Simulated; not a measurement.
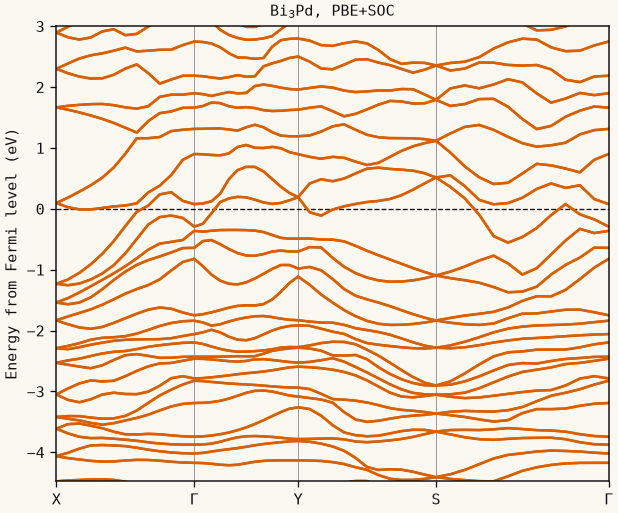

Band structure. Energies are counted from the Fermi level.

System: a (100) slab cut from Bi2Pd (C2/m), of composition Bi3Pd (not the bulk's), ended by Bi planes, 8 atoms in the cell; a = 4.34 Å, b = 5.76 Å, c = 23.14 Å, α = 90.00°, β = 90.00°, γ = 90.00°.

DFT PBE, spin-orbit coupling, plane waves, PAW, 8×6×1 k mesh, 420 eV cutoff, Gaussian smearing of 0.1 eV.

### Metal, semiconductor or insulator?

A metal: bands cross the Fermi level along this path.

### On which lines of the path do bands cross the Fermi level?

Bands cross the Fermi level on every line of the path.

### Which levels at Y lie nearest to the Fermi level?

At Y the nearest levels lie 0.49 eV below and 0.19 eV above the Fermi level.

The PBE single point with spin-orbit coupling behind this (8 atoms in its input) took 20 min of wall time on 4 threads of Arm Neoverse V2, with a peak memory of 8.2 GiB. The host was shared with other jobs. The program was a development build.
